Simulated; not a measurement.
**CrPbO4 (Crocoite): a many-body input that goes wrong, and its mend**

What is wrong with this input for CrPbO4 (Crocoite)?

Program: an electronic-structure code. Level of theory: G0W0 on LDA, plane waves, PAW. Results are calculated unless marked as measured.

## (1) The structure

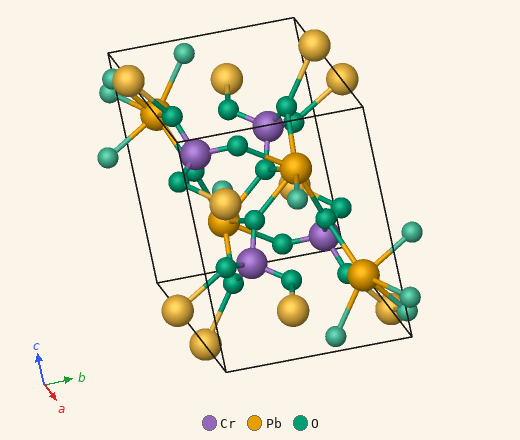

The cell as given, slightly off an axis (chromium purple, lead orange, oxygen teal). Some periodic images of atoms are drawn too.

Geometry: measured cell, ions relaxed with LDA. The runs that relaxed it are not among those shown. Spin-orbit coupling is left out unless a step names it. The default PAW set here is soft_2. Its files were made with PBE.

## (2) First try

input.yaml

```yaml
crystal:
  lattice:
    - [6.79, 0.0, 0.0]
    - [0.0, 7.43, 0.0]
    - [-5.2586571924, 0.0, 6.9533725059]
  atoms:
    - { symbol: Cr, position: [0.6827455781, 0.1648256637, 0.7987421291] }
    - { symbol: Cr, position: [0.3172544219, 0.6648256637, 0.7012578709] }
    - { symbol: Cr, position: [0.3172544219, 0.8351743363, 0.2012578709] }
    - { symbol: Cr, position: [0.6827455781, 0.3351743363, 0.2987421291] }
    - { symbol: Pb, position: [0.1871410961, 0.1341125341, 0.7842370291] }
    - { symbol: Pb, position: [0.8128589039, 0.6341125341, 0.7157629709] }
    - { symbol: Pb, position: [0.8128589039, 0.8658874659, 0.2157629709] }
    - { symbol: Pb, position: [0.1871410961, 0.3658874659, 0.2842370291] }
    - { symbol: O, position: [0.6494316439, 0.0945511798, 0.9623487129] }
    - { symbol: O, position: [0.3505683561, 0.5945511798, 0.5376512871] }
    - { symbol: O, position: [0.3505683561, 0.9054488202, 0.0376512871] }
    - { symbol: O, position: [0.6494316439, 0.4054488202, 0.4623487129] }
    - { symbol: O, position: [0.8549356126, 0.3467126587, 0.8754310506] }
    - { symbol: O, position: [0.1450643874, 0.8467126587, 0.6245689494] }
    - { symbol: O, position: [0.1450643874, 0.6532873413, 0.1245689494] }
    - { symbol: O, position: [0.8549356126, 0.1532873413, 0.3754310506] }
    - { symbol: O, position: [0.1828208078, 0.5129152685, 0.7454805302] }
    - { symbol: O, position: [0.8171791922, 1.0129152685, 0.7545194698] }
    - { symbol: O, position: [0.8171791922, 0.4870847315, 0.2545194698] }
    - { symbol: O, position: [0.1828208078, -0.0129152685, 0.2454805302] }
    - { symbol: O, position: [0.4038137271, 0.2105375638, 0.6106746281] }
    - { symbol: O, position: [0.5961862729, 0.7105375638, 0.8893253719] }
    - { symbol: O, position: [0.5961862729, 0.7894624362, 0.3893253719] }
    - { symbol: O, position: [0.4038137271, 0.2894624362, 0.1106746281] }
kpoints:
  mp_grid: { grid: [2, 2, 2] }
hamiltonian:
  xc: lda
scf:
  occupations: { method: fixed }
gw:
  n_empty_bands: 370
  ecut_chi: 10
  qp_bands: [v4, c4]
  qp_kpoints: band_edges
  screening: { model: contour_deformation }
```

Started as:

```console
> dft run input.yaml --threads 24 --pin off --max-ram 82944MiB --backend cuda --events-out ev --progress --plain --runs-dir out --devices 1 --max-vram 78GiB
```

Numbers of over 12 decimals in the logs are rounded to 6 here.

Log:

```text
GPUs: using 1 of 1 available (devices: 1).
Engine: dft, aarch64-unknown-linux-gnu
Pseudopotentials: kind: paw
Pseudopotential: Cr, paw, valence charge 14, recommended cutoff 420 eV (normal), Cr.paw
Pseudopotential: Pb, paw, valence charge 14, recommended cutoff 420 eV (normal), Pb.paw
Pseudopotential: O, paw, valence charge 6, recommended cutoff 420 eV (normal), O.paw
Functional definition: SPW92
  exchange = slater_x
  correlation = pw_c
[...]
Crystal: 24 atoms, lattice volume = 350.796 Å³
Basis set: ecut = 420 eV, 6843 PW (Γ)
Bands: 128, of which v1, the nominal top of the filled ones, is band 104 counted from 1 (103 counted from 0)
Symmetry: 4 space group operations
Space group: P21/c (ITA 14), of the structure as read, at distance tolerance 7.1e-5 Å
k-points: 8
Non-local potential: Cr, projectors of the file, l = 0: 3, l = 1: 2, l = 2: 3, l = 3: 1
Non-local potential: Pb, projectors of the file, l = 0: 2, l = 1: 2, l = 2: 2, l = 3: 2
Non-local potential: O, projectors of the file, l = 0: 2, l = 1: 2, l = 2: 1
PAW form: soft (Blöchl's): semilocal exchange-correlation on the pseudo side does not see the compensation charge
PAW frozen core: Cr, regenerated for the run's functional, and the local potential with it (the file was generated under x = pbe(κ = 0.804, μ = 0.219515), c = pbe(β = 0.066725))
PAW frozen core: Pb, regenerated for the run's functional, and the local potential with it (the file was generated under x = pbe(κ = 0.804, μ = 0.219515), c = pbe(β = 0.066725))
PAW frozen core: O, regenerated for the run's functional, and the local potential with it (the file was generated under x = pbe(κ = 0.804, μ = 0.219515), c = pbe(β = 0.066725))
PAW one-centre angular grid: Cr, 590 points (default); XC on 64 Gauss nodes
PAW one-centre angular grid: Pb, 590 points (default); XC on 64 Gauss nodes
PAW one-centre angular grid: O, 110 points (default); XC on 64 Gauss nodes
Initial density: superposition of atomic densities (neutral atoms: chi_scale 0, normalization atom), corrected by the library's trained network
Initial wavefunctions: pseudopotential atomic-orbital guess
[...]
Functional: x = slater, c = lda
SCF iter   1: F=—  HF=-68584.890297 eV  |F-HF|=—  |Δ(HF+E_count)|=         —  Δρ=1.95e-2  dr2=1.33e0  ethr=1.77e-3  ⟨swp⟩=5.0  Hψ=3590  notcnv=0  defer=167
preconditioner: auto → Resta (q_TF=auto, 2.501 Å⁻¹)  ε∞=5.9  [insulator: Δε(μ)=1.662 eV  Ē_g=11.895 eV  n_scr=90 (ndim 8)  ℏωp=26.3 eV  f_vac=0.081  ε∞_Penn≈5.9]
SCF iter   2: F=—  HF=-68584.942695 eV  |F-HF|=—  |Δ(HF+E_count)|=   5.24e-2  Δρ=2.66e-2  dr2=2.58e0  ethr=6.39e-4  ⟨swp⟩=2.0  Hψ=1601  notcnv=0  defer=131
SCF iter   3: F=—  HF=-68584.675790 eV  |F-HF|=—  |Δ(HF+E_count)|=   2.67e-1  Δρ=5.04e-3  dr2=7.38e-2  ethr=6.39e-4  ⟨swp⟩=2.0  Hψ=1355  notcnv=0  defer=130
SCF iter   4: F=—  HF=-68584.659543 eV  |F-HF|=—  |Δ(HF+E_count)|=   1.62e-2  Δρ=1.39e-3  dr2=4.76e-3  ethr=3.55e-5  ⟨swp⟩=2.0  Hψ=1299  notcnv=0  defer=172
SCF iter   5: F=—  HF=-68584.659103 eV  |F-HF|=—  |Δ(HF+E_count)|=   4.39e-4  Δρ=9.99e-4  dr2=3.52e-3  ethr=2.29e-6  ⟨swp⟩=2.0  Hψ=1579  notcnv=0  defer=176
SCF iter   6: F=—  HF=-68584.658605 eV  |F-HF|=—  |Δ(HF+E_count)|=   4.98e-4  Δρ=2.24e-4  dr2=1.62e-4  ethr=1.69e-6  ⟨swp⟩=2.0  Hψ=1275  notcnv=0  defer=159
[...]
SCF iter  10: F=—  HF=-68584.658620 eV  |F-HF|=—  |Δ(HF+E_count)|=   3.55e-7  Δρ=1.15e-5  dr2=6.18e-7  ethr=1.38e-9  ⟨swp⟩=2.0  Hψ=1312  notcnv=0  defer=128
SCF iter  11: F=—  HF=-68584.658620 eV  |F-HF|=—  |Δ(HF+E_count)|=   1.04e-7  Δρ=1.46e-5  dr2=7.58e-7  ethr=2.97e-10  ⟨swp⟩=2.0  Hψ=1528  notcnv=0  defer=128
SCF iter  12: F=-68584.658620 eV  HF=-68584.658620 eV  |F-HF|=1.14e-8  |Δ(HF+E_count)|=   9.85e-8  Δρ=2.81e-6  dr2=3.42e-8  ethr=4.81e-11  ⟨swp⟩=7.8  Hψ=4155  notcnv=0
SCF 1 converged in 12 iterations: F = -68584.658620 eV  dr2 = 3.42e-8
[...]
NSCF: frozen V_eff on 8 k-points
[...]
SCF converged after 12 iterations
[...]
1   101      4.8091   -25.0281     3.7204   -20.6506  0.7758     4.1409     4.1521  root
     1   102      4.8091   -25.0281     3.7204   -20.6506  0.7758     4.1409     4.1521  root
     1   103      4.9616   -25.0849     3.6521   -20.7834  0.7782     4.3018     4.3123  root
     1   104      4.9616   -25.0849     3.6521   -20.7834  0.7782     4.3018     4.3123  root
     1   105      7.9401   -18.7589    -4.3894   -25.6465  0.7684    10.5974    10.4384  root ?
     1   106      7.9401   -18.7589    -4.3894   -25.6465  0.7684    10.5974    10.4384  root ?
     1   107      8.1604   -19.0858    -4.4200   -25.9190  0.7637    10.7374    10.5736  root ?
     1   108      8.1604   -19.0858    -4.4200   -25.9190  0.7637    10.7374    10.5736  root ?
     2   101      4.9017   -25.3964     3.8781   -20.7307  0.7749     4.0974     4.1141  root
     2   102      4.9017   -25.3964     3.8781   -20.7307  0.7749     4.0974     4.1141  root
     2   103      5.1113   -24.1985     2.9870   -21.0054  0.7897     4.9044     4.9052  root
     2   104      5.1113   -24.1985     2.9870   -21.0054  0.7897     4.9044     4.9052  root
     2   105      7.9501   -18.7470    -4.2705   -25.4501  0.7698    10.5274    10.3826  root ?
     2   106      7.9501   -18.7470    -4.2705   -25.4501  0.7698    10.5274    10.3826  root ?
     2   107      8.0233   -18.8308    -4.3525   -25.6557  0.7687    10.6517    10.4958  root ?
     2   108      8.0233   -18.8308    -4.3525   -25.6557  0.7687    10.6517    10.4958  root ?
     3   101      4.9045   -24.5524     3.4829   -20.5170  0.7805     4.3447     4.3520  root
     3   102      4.9045   -24.5524     3.4829   -20.5170  0.7805     4.3447     4.3520  root
     3   103      4.9421   -25.3187     3.7954   -20.7871  0.7770     4.1919     4.2059  root
     3   104      4.9421   -25.3187     3.7954   -20.7871  0.7770     4.1919     4.2059  root
     3   105      7.9847   -18.8056    -4.3882   -25.6640  0.7675    10.6118    10.4548  root ?
     3   106      7.9847   -18.8056    -4.3882   -25.6640  0.7675    10.6118    10.4548  root ?
     3   107      8.0770   -18.9534    -4.3926   -25.8027  0.7663    10.6970    10.5337  root ?
     3   108      8.0770   -18.9534    -4.3926   -25.8027  0.7663    10.6970    10.5337  root ?
     4   101      4.8201   -25.4225     3.9089   -20.7267  0.7755     4.0167     4.0333  root
     4   102      4.9338   -24.5153     3.3158   -20.7587  0.7847     4.4887     4.4931  root
[...]
4   105      7.3084   -17.8693    -4.0969   -24.6710  0.7821    10.1393    10.0132  root ?
     4   106      7.7816   -17.9998    -4.3618   -24.9599  0.7739    10.5436    10.3799  root ?
[...]
6   104      5.2775   -24.3415     3.0541   -20.9754  0.7928     4.9636     4.9655  root
[...]
6   108      7.8966   -18.2937    -4.3669   -25.2126  0.7714    10.6136    10.4486  root ?
     7   101      4.8554   -24.9917     3.6174   -20.7614  0.7784     4.2332     4.2426  root
     7   102      4.8554   -24.9917     3.6174   -20.7614  0.7784     4.2332     4.2426  root
     7   103      5.4068   -23.8447     2.8434   -20.8023  0.7957     5.2071     5.2078  root
     7   104      5.4068   -23.8447     2.8434   -20.8023  0.7957     5.2071     5.2078  root
     7   105      7.7146   -18.3605    -4.2834   -25.2418  0.7740    10.4712    10.3125  root ?
     7   106      7.7146   -18.3605    -4.2834   -25.2418  0.7740    10.4712    10.3125  root ?
     7   107      7.7648   -18.3111    -4.2497   -25.1081  0.7741    10.4629    10.3121  root ?
     7   108      7.7648   -18.3111    -4.2497   -25.1081  0.7741    10.4629    10.3121  root ?
```

Run time: 6.8 s. Hardware: 1 × NVIDIA GB200 (shared by 2 runs) with 24 threads of Arm Neoverse V2, shared host; peak memory 2.1 GiB; 23 s of CPU time.

Q: What is the fault?

The run ended normally, though the input holds a fault or crude settings.

The fault: screening cutoff of a few eV. Such a cutoff keeps only a few plane waves in the dielectric matrix, so local fields and the Coulomb hole are lost.

It printed a gap of 4.64 eV, which is an artefact of the settings.

## (3) A better input

G0W0 replaces the xc potential by the self-energy, built once from these orbitals. Only a window of levels is corrected, while the sums run over the empty bands that the input names.

input.yaml, as its differences from that of step 2:

```diff
@@ -37,4 +37,4 @@
 gw:
-  n_empty_bands: 370
-  ecut_chi: 10
+  n_empty_bands: 427
+  ecut_chi: 66
   qp_bands: [v4, c4]
```

Log:

```text
GPUs: using 1 of 1 available (devices: 1).
[...]
Crystal: 24 atoms, lattice volume = 350.796 Å³
Basis set: ecut = 420 eV, 6843 PW (Γ)
Bands: 128, of which v1, the nominal top of the filled ones, is band 104 counted from 1 (103 counted from 0)
Symmetry: 4 space group operations
[...]
k-points: 8
[...]
SCF iter   1: F=—  HF=-68584.890297 eV  |F-HF|=—  |Δ(HF+E_count)|=         —  Δρ=1.95e-2  dr2=1.33e0  ethr=1.77e-3  ⟨swp⟩=5.0  Hψ=3590  notcnv=0  defer=167
[...]
SCF iter   6: F=—  HF=-68584.658605 eV  |F-HF|=—  |Δ(HF+E_count)|=   4.98e-4  Δρ=2.24e-4  dr2=1.62e-4  ethr=1.69e-6  ⟨swp⟩=2.0  Hψ=1275  notcnv=0  defer=159
[...]
SCF iter  10: F=—  HF=-68584.658620 eV  |F-HF|=—  |Δ(HF+E_count)|=   3.55e-7  Δρ=1.15e-5  dr2=6.18e-7  ethr=1.38e-9  ⟨swp⟩=2.0  Hψ=1312  notcnv=0  defer=128
[...]
2   104      5.1113   -24.1985     3.3267   -21.0054  0.7267     5.2446     5.2449  root
     2   105      7.9501   -18.7470    -4.9224   -25.4501  0.7071     9.9576     9.7307  root ?
     2   106      7.9501   -18.7470    -4.9224   -25.4501  0.7071     9.9576     9.7307  root ?
     2   107      8.0233   -18.8308    -4.8928   -25.6557  0.7061    10.0481     9.9554  root ?
     2   108      8.0233   -18.8308    -4.8928   -25.6557  0.7061    10.0481     9.9554  root ?
[...]
7   101      4.8554   -24.9917     4.2339   -20.7614  0.7096     4.8590     4.8590  root
     7   102      4.8554   -24.9917     4.2339   -20.7614  0.7096     4.8590     4.8590  root
     7   103      5.4068   -23.8447     3.1622   -20.8023  0.7348     5.5264     5.5266  root
     7   104      5.4068   -23.8447     3.1622   -20.8023  0.7348     5.5264     5.5266  root
     7   105      7.7146   -18.3605    -4.9516   -25.2418  0.7132     9.7303     9.6444  root ?
     7   106      7.7146   -18.3605    -4.9516   -25.2418  0.7132     9.7303     9.6444  root ?
     7   107      7.7648   -18.3111    -4.8881   -25.1081  0.7132     9.7673     9.6737  root ?
     7   108      7.7648   -18.3111    -4.8881   -25.1081  0.7132     9.7673     9.6737  root ?
[key lines of the parts left out:]
SCF converged after 12 iterations
```

Run time: 7.2 s. Hardware: 1 × NVIDIA GB200 (shared by 2 runs) with 24 threads; peak memory 2.3 GiB; 21 s of CPU time.

Numbers from this step:

| Property | Result |
| --- | --- |
| bands summed | 531 |
| RPA ε∞ on this mesh (eigenvalues) | 4.651, 4.981, 6.693 |
| plane waves in the screening matrix | 431 |
| q-points in the mesh | 8 |
| G0W0 gap on the mesh | 3.560 eV |
| k of the valence top | -0.5, 0, -0.5 |
| k of the conduction bottom | -0.5, 0, 0 |
| starting gap on the mesh | 1.794 eV |
| Z at the valence top | 0.7376 |
| Z at the conduction bottom | 0.7236 |
| least direct G0W0 gap on the computed points | 3.638 eV |

The gap on the mesh goes from 1.79 eV to 3.56 eV, a correction of +1.77 eV. The program marks an edge row as in doubt. Between the two edge states, bare exchange in place of the xc potential would open the gap by 9.71 eV, and correlation takes back 7.94 eV.

## (4) Summary of results

```
first try  : converged after 6.8 s
better run : G0W0 gap on the mesh 3.56 eV (2×2×2 mesh, 427 empty bands, screening to 66 eV)
```

The second run differs in: empty bands and screening cutoff (eV). Bands and cutoff are finite, so the gap is not at the basis limit. The miss can reach some tenths of an eV and take either sign; the mesh is an error of its own. The 2×2×2 mesh is coarse for this cell (its supercell is 14 Å along the shortest edge). The RPA ε∞ on it, from the LDA start, is 4.65, 4.98 and 6.69; such meshes misread the long-range screening, most where the gap is narrow. The runs have no spin polarisation. For a closed low-spin shell that is the natural state; where a d or f shell is open it is a constraint, and the gap is then not the crystal's own. With d states at the gap, one-shot GW leans hard on its start. The many-body steps are scalar-relativistic: spin-orbit coupling is not in them. The program marks a band-edge row as in doubt, so the gap is less sure than its digits.

[Paths, hosts, dates, memory and timing lines, banners, echoed tables and standing remarks are left out of the program output.]

[Logs are printed without paths, hosts, clocks, repeated set-up lines and the standing remarks that a program may print on its own settings, such as how far it seeks lower states.]

[Runs of the session that timed out or met a known fault of the program may be left out.]

[Cells called generated may have been cut or substituted from an entry of the Crystallography Open Database or the Materials Project.]

[Hosts, paths, dates, database ids (printed as entryN), source tags and the programs' standing remarks are cut or masked in the printed files.]
